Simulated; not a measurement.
Run report: NaCl, single-point calculation (part 1 of 2)

The run: single-point calculation of NaCl (slab, 16 atoms in the cell). Method and program: DFT PBE, scalar-relativistic, plane waves, PAW, no spin polarisation.

The structure derives from an entry of the Crystallography Open Database. It belongs to a series of runs on one base structure; here: the slab at its places in the relaxed adsorbed structure. Figures and captions count atoms from 1; the log counts them from 0 in places.

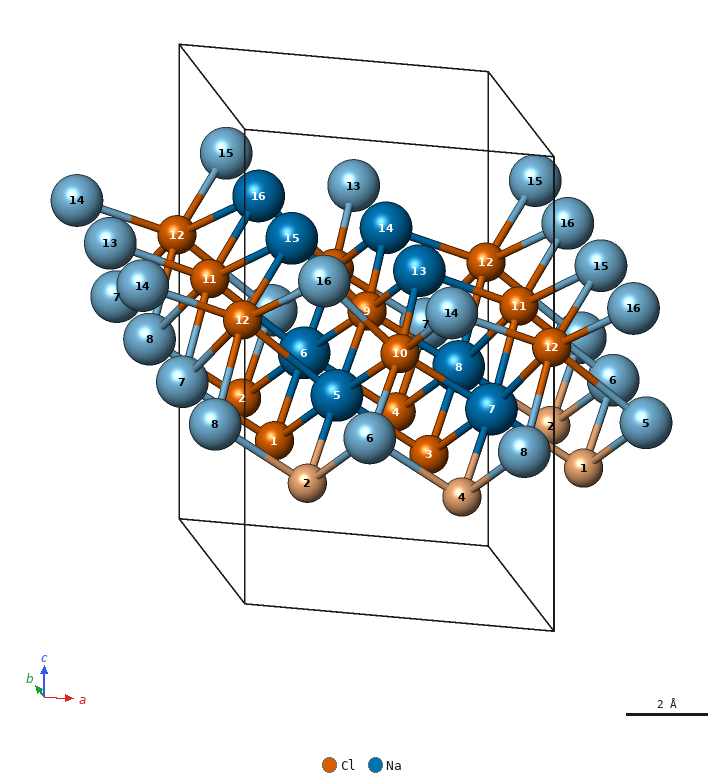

**Figure 1.** The input geometry (ball-and-stick view of the cell of the calculation, with the vacuum cut short, seen slightly off an axis; neighbours outside the cell are drawn fainter; atoms are numbered from 1 in the order of the input).

Summary:

```tsv
quantity	value
outcome	converged
electrons treated	128
free energy	−20546.5276 eV
work function, top face	2.55 eV
work function, bottom face	8.55 eV
Fermi energy	−3.229 eV
gap on the k-point mesh	none (metallic)
work function (upper face)	2.55 eV
largest force (length of the vector)	1.198 eV/Å
hardware	4 threads of Arm Neoverse V2, 24 GiB of memory available, shared host
wall time	8.3 s (CPU time 30 s)
peak memory	2.4 GiB
```

Input file:
```yaml
crystal:
  lattice:
    - [8.0547591285, 0.0, 0.0]
    - [-4.0273795643, 6.9756260266, 0.0]
    - [0.0, 0.0, 25.2560124665]
  atoms:
    - { symbol: Cl, position: [0.1666666667, 0.3333333333, 0.316756258] }
    - { symbol: Cl, position: [0.1666666667, 0.8333333333, 0.316756258] }
    - { symbol: Cl, position: [0.6666666667, 0.3333333333, 0.316756258] }
    - { symbol: Cl, position: [0.6666666667, 0.8333333333, 0.316756258] }
    - { symbol: Na, position: [0.3333333333, 0.1666666667, 0.3818564326] }
    - { symbol: Na, position: [0.3333333333, 0.6666666667, 0.3818564326] }
    - { symbol: Na, position: [0.8333333333, 0.1666666667, 0.3818564326] }
    - { symbol: Na, position: [0.8333333333, 0.6666666667, 0.3818564326] }
    - { symbol: Cl, position: [0.5018776739, 0.5001920232, 0.4435334785] }
    - { symbol: Cl, position: [0.5021430084, 0.0002622077, 0.4435721674] }
    - { symbol: Cl, position: [-0.0082072222, 0.4951138393, 0.462622065] }
    - { symbol: Cl, position: [-0.0083825527, -0.0047413503, 0.4638905625] }
    - { symbol: Na, position: [0.6316842677, 0.3150002949, 0.5041026534] }
    - { symbol: Na, position: [0.6297836474, 0.813824481, 0.5043580838] }
    - { symbol: Na, position: [0.2288831745, 0.3615098487, 0.5216840686] }
    - { symbol: Na, position: [0.2282211457, 0.8630340524, 0.521327384] }
basis:
  ecutwfc: 420
kpoints:
  mp_grid: { grid: [2, 2, 1] }
hamiltonian:
  xc: pbe
scf:
  occupations: { method: gaussian, width: 0.05 }
output:
  forces: true
  eigenvalues: true
  write_density: true
  volumetric_format: npy
efield:
  axis: 3
  dipole_correction: true
  ramp_width: 0.04
```

Launched with:
```bash
dft run input.yaml --threads 4 --pin off --max-ram 10240MiB --backend cpu --events-out ev --progress --plain --runs-dir out
```

What the program printed:
```
Engine: dft, aarch64-unknown-linux-gnu
Pseudopotentials: kind: paw
Pseudopotential: Cl, paw, valence charge 7, recommended cutoff 420 eV (normal), Cl.paw
Pseudopotential: Na, paw, valence charge 9, recommended cutoff 420 eV (normal), Na.paw
Functional definition: PBE
  parameter kappa = 0.804
  parameter beta = 0.06672455060314922
  exchange = pbe_x(kappa = kappa, mu = beta*pi^2/3)
  correlation = pbe_c(beta = beta)
Crystal: 16 atoms, lattice volume = 1419.059 Å³
Basis set: ecut = 420 eV, 27883 PW (Γ), exchange–correlation on 108×108×360 points (8 copies of the dense FFT grid, shifted against one another)
Bands: 80, of which v1, the nominal top of the filled ones, is band 64 counted from 1 (63 counted from 0)
Symmetry: 1 space group operations
Space group: P1 (ITA 1), of the structure as read, at distance tolerance 1.1e-4 Å
k-points: 4
Non-local potential: Cl, projectors of the file, l = 0: 2, l = 1: 2, l = 2: 2
Non-local potential: Na, projectors of the file, l = 0: 3, l = 1: 2, l = 2: 1
PAW form: soft (Blöchl's): semilocal exchange-correlation on the pseudo side does not see the compensation charge
PAW one-centre angular grid: Cl, 110 points (default); XC on 64 Gauss nodes
PAW one-centre angular grid: Na, 110 points (default); XC on 64 Gauss nodes
Initial density: superposition of atomic densities (neutral atoms: chi_scale 0, normalization atom), corrected by the library's trained network
Initial wavefunctions: pseudopotential atomic-orbital guess
Functional: x = pbe(κ = 0.804, μ = 0.2195149727645171), c = pbe(β = 0.06672455060314922)
SCF iter   1: F=—  HF=-20546.945587 eV  |F-HF|=—  |Δ(HF+E_count)|=         —  Δρ=5.99e-3  dr2=8.98e0  ethr=1.77e-3  p=1.522 e·Å  D=1.94e-1 V/Å  ΔV_dip=-4.90 eV  dr2_dipole=3.40e0  V_vac-E_F(+/−)=3.43/8.33 eV  ⟨swp⟩=9.8  Hψ=1561  notcnv=0  defer=23
efield: sawtooth ramp at fractional position 0.8992 (placed from the atoms, in the widest stretch of the axis that holds none; the zero of the levels goes with the place), width 0.0400; the density the first Hamiltonian is built on has a dipole p = 1.522 e·Å; the dipole correction subtracts the counter field D = 1.94e-1 V/Å, which shifts the + side's vacuum level by -4.90 eV against the − side's; the planar-averaged density in the ramp window peaks in size at 2.9e-6 e/Å³
preconditioner: auto → LDOS  [insulator: Δε(μ)=0.145 eV  Ē_g=7.584 eV  σ=0.050 eV  W_gap=0.96  n_scr=152 (ndim 8)  ℏωp=7.4 eV  f_vac=0.657  D(μ)=1.91/eV (n_scr^D=2)  ε∞_Penn≈1.9  β→1.0]
SCF iter   2: F=—  HF=-20547.319496 eV  |F-HF|=—  |Δ(HF+E_count)|=   3.74e-1  Δρ=1.09e-2  dr2=2.49e1  ethr=1.77e-3  p=1.991 e·Å  D=2.54e-1 V/Å  ΔV_dip=-6.41 eV  dr2_dipole=9.08e0  V_vac-E_F(+/−)=2.19/8.60 eV  ⟨swp⟩=2.2  Hψ=405  notcnv=0  defer=43  recentre
SCF iter   3: F=—  HF=-20546.595242 eV  |F-HF|=—  |Δ(HF+E_count)|=   7.24e-1  Δρ=2.71e-3  dr2=1.96e0  ethr=1.77e-3  p=1.691 e·Å  D=2.16e-1 V/Å  ΔV_dip=-5.45 eV  dr2_dipole=7.47e-1  V_vac-E_F(+/−)=3.00/8.44 eV  ⟨swp⟩=2.0  Hψ=292  notcnv=0  defer=43
SCF iter   4: F=—  HF=-20546.531839 eV  |F-HF|=—  |Δ(HF+E_count)|=   6.34e-2  Δρ=5.96e-4  dr2=5.65e-2  ethr=1.53e-3  p=1.821 e·Å  D=2.32e-1 V/Å  ΔV_dip=-5.86 eV  dr2_dipole=2.15e-2  V_vac-E_F(+/−)=2.66/8.52 eV  ⟨swp⟩=1.2  Hψ=370  notcnv=0  defer=41
SCF iter   5: F=—  HF=-20546.527821 eV  |F-HF|=—  |Δ(HF+E_count)|=   4.02e-3  Δρ=3.28e-4  dr2=2.44e-2  ethr=4.41e-5  p=1.839 e·Å  D=2.35e-1 V/Å  ΔV_dip=-5.92 eV  dr2_dipole=9.77e-3  V_vac-E_F(+/−)=2.61/8.53 eV  ⟨swp⟩=1.8  Hψ=314  notcnv=0  defer=41
SCF iter   6: F=—  HF=-20546.530077 eV  |F-HF|=—  |Δ(HF+E_count)|=   2.26e-3  Δρ=8.71e-4  dr2=1.69e-1  ethr=1.91e-5  p=1.873 e·Å  D=2.39e-1 V/Å  ΔV_dip=-6.03 eV  dr2_dipole=6.26e-2  V_vac-E_F(+/−)=2.53/8.56 eV  ⟨swp⟩=2.0  Hψ=318  notcnv=0  defer=41  recentre
SCF iter   7: F=—  HF=-20546.528336 eV  |F-HF|=—  |Δ(HF+E_count)|=   1.74e-3  Δρ=3.02e-4  dr2=2.25e-2  ethr=1.91e-5  p=1.847 e·Å  D=2.36e-1 V/Å  ΔV_dip=-5.95 eV  dr2_dipole=8.63e-3  V_vac-E_F(+/−)=2.59/8.54 eV  ⟨swp⟩=1.0  Hψ=279  notcnv=0  defer=41
SCF iter   8: F=—  HF=-20546.527443 eV  |F-HF|=—  |Δ(HF+E_count)|=   8.93e-4  Δρ=6.44e-5  dr2=1.16e-3  ethr=1.76e-5  p=1.864 e·Å  D=2.38e-1 V/Å  ΔV_dip=-6.00 eV  dr2_dipole=4.64e-4  V_vac-E_F(+/−)=2.55/8.55 eV  ⟨swp⟩=1.0  Hψ=279  notcnv=0  defer=41
SCF iter   9: F=—  HF=-20546.527421 eV  |F-HF|=—  |Δ(HF+E_count)|=   2.24e-5  Δρ=8.54e-5  dr2=1.60e-3  ethr=9.09e-7  p=1.858 e·Å  D=2.37e-1 V/Å  ΔV_dip=-5.99 eV  dr2_dipole=6.01e-4  V_vac-E_F(+/−)=2.56/8.55 eV  ⟨swp⟩=1.5  Hψ=325  notcnv=0  defer=41
SCF iter  10: F=—  HF=-20546.527391 eV  |F-HF|=—  |Δ(HF+E_count)|=   2.94e-5  Δρ=2.03e-5  dr2=8.15e-5  ethr=9.09e-7  p=1.860 e·Å  D=2.37e-1 V/Å  ΔV_dip=-5.99 eV  dr2_dipole=2.97e-5  V_vac-E_F(+/−)=2.56/8.55 eV  ⟨swp⟩=1.0  Hψ=279  notcnv=0  defer=41
SCF iter  11: F=—  HF=-20546.527582 eV  |F-HF|=—  |Δ(HF+E_count)|=   1.91e-4  Δρ=3.54e-6  dr2=1.26e-6  ethr=6.36e-8  p=1.861 e·Å  D=2.37e-1 V/Å  ΔV_dip=-5.99 eV  dr2_dipole=3.26e-7  V_vac-E_F(+/−)=2.55/8.55 eV  ⟨swp⟩=1.8  Hψ=336  notcnv=0  defer=41
SCF iter  12: F=—  HF=-20546.527582 eV  |F-HF|=—  |Δ(HF+E_count)|=   5.09e-8  Δρ=2.53e-6  dr2=6.75e-7  ethr=9.86e-10  p=1.861 e·Å  D=2.37e-1 V/Å  ΔV_dip=-5.99 eV  dr2_dipole=2.05e-7  V_vac-E_F(+/−)=2.55/8.55 eV  ⟨swp⟩=2.0  Hψ=398  notcnv=0  defer=41
SCF iter  13: F=—  HF=-20546.527582 eV  |F-HF|=—  |Δ(HF+E_count)|=   6.53e-8  Δρ=2.21e-6  dr2=1.08e-6  ethr=5.28e-10  p=1.861 e·Å  D=2.37e-1 V/Å  ΔV_dip=-5.99 eV  dr2_dipole=3.98e-7  V_vac-E_F(+/−)=2.55/8.55 eV  ⟨swp⟩=2.0  Hψ=344  notcnv=0  defer=41
SCF iter  14: F=—  HF=-20546.527582 eV  |F-HF|=—  |Δ(HF+E_count)|=  1.75e-10  Δρ=1.39e-6  dr2=4.52e-7  ethr=5.28e-10  p=1.861 e·Å  D=2.37e-1 V/Å  ΔV_dip=-5.99 eV  dr2_dipole=1.67e-7  V_vac-E_F(+/−)=2.55/8.55 eV  ⟨swp⟩=1.0  Hψ=279  notcnv=0  defer=41
SCF iter  15: F=-20546.527582 eV  HF=-20546.527582 eV  |F-HF|=8.90e-8  |Δ(HF+E_count)|=   5.62e-9  Δρ=5.88e-7  dr2=7.12e-8  ethr=7.81e-11  p=1.861 e·Å  D=2.37e-1 V/Å  ΔV_dip=-5.99 eV  dr2_dipole=2.61e-8  V_vac-E_F(+/−)=2.55/8.55 eV  ⟨swp⟩=17.5  Hψ=1688  notcnv=0
SCF 1 converged in 15 iterations: F = -20546.527582 eV  dr2 = 7.12e-8
  greatest PAW one-centre occupation: 0.999 electrons in one spin orbital (limit 2), on the Na atom at site 13 (counted from 0), in its partial waves of l = 0
```

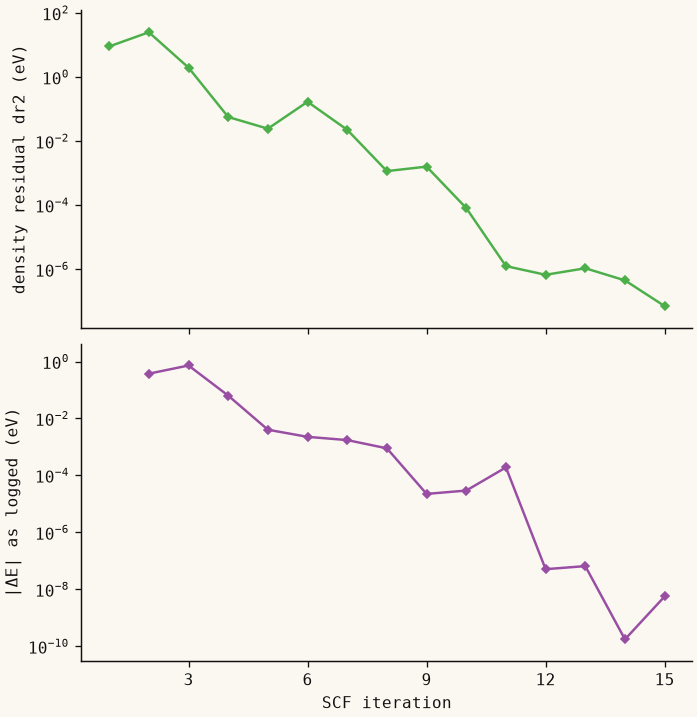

**Figure 2.** Convergence of the self-consistent field: density residual dr2 and size of the energy change against the SCF iteration. The residual falls unevenly and jumps up by a factor of two or more 2 times on the way down.

```
SCF converged after 15 iterations
Free energy (F): -20546.527582 eV
Harris-Foulkes:  -20546.527582 eV  (|F-HF|=8.90e-8)
Internal energy: -20546.512056 eV  (E = F + TS)
E sigma→0 (E₀):  -20546.519819 eV
Entropy (-TS):   -0.015526 eV (-0.970 meV/atom)
Fermi energy:    -3.228539 eV
Dipole field:    D = 0.237363 V/Å  (p = 1.861455 e·Å, saw-weighted, corrected)
Work function:   Φ+ = 2.5533 eV   Φ− = 8.5482 eV
Levels:          The Fermi level and band energies are counted from a zero that moves with the ramp; work functions are not
--- Per-component energies (eV) ---
  E_band       = -2718.136283
  E_kinetic    = 2249.812464
  E_local      = -73434.924840  (includes V_loc(G=0)·N_el)
  E_nonlocal   = 1148.153590
  E_hartree    = 34492.985606
  E_xc         = -1166.765170
  E_vxc        = -1373.666038  (∫ρ·V_xc dr)
  E_paw        = -7379.017558  (= ΣΔE_a)
  E_vpaw       = -293.226944  (= ΣTr[D̂ρ^β])
  E_aug_tail   = 0.000509  (compensation charges beyond the density's cutoff)
  E_efield     = 0.220921  (sawtooth field / dipole correction)
  E_vefield    = -0.243991  (∫n·V_field dr)
  E_ewald      = 23543.022424
  E_smearing   = -0.015526  (= −TS)
  E_closure    = -0.000000  (closes the sum)
  Σ components = -20546.527582   (vs F -20546.527582, Δ=0.00e0)
```
